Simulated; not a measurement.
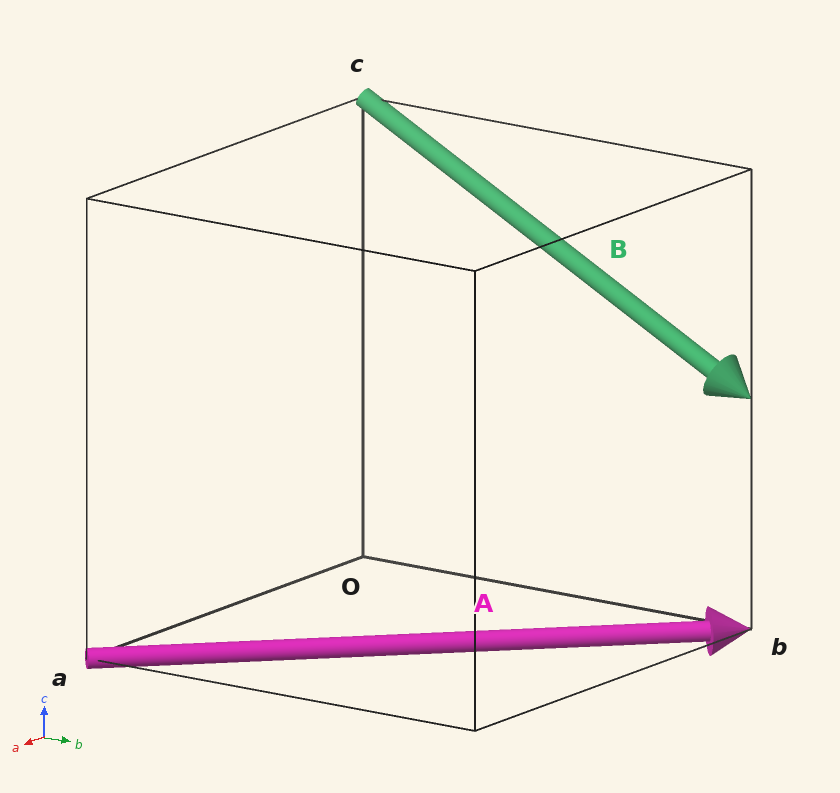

Crystal: Zr3Cu, the input geometry of an electronic-structure calculation (not necessarily at equilibrium). Each arrow starts at a corner of the unit cell and ends on its surface; where a tip isn't a corner, dashed lines run from it parallel to the axes. All values are computed from the atomic coordinates in the standard setting (tolerance 0.002 Å).

a = 4.204 Å, b = 4.204 Å, c = 4.204 Å, α = 90.00°, β = 90.00°, γ = 90.00°.

> Index the directions.

Arrow A runs from (1, 0, 0) to (0, 1, 0), so [−1 1 0]; Arrow B runs from (0, 0, 1) to (0, 1, 1/2), so [0 2 −1].

> How long is the vector ua + vb + wc in each case, and what angles do the directions make?

A 5.945 Å; B 9.401 Å. A–B: 50.8°.

The LDA single point behind this (4 atoms in its input) took 12 s of wall time on one thread (processor not recorded). The program was a development build.
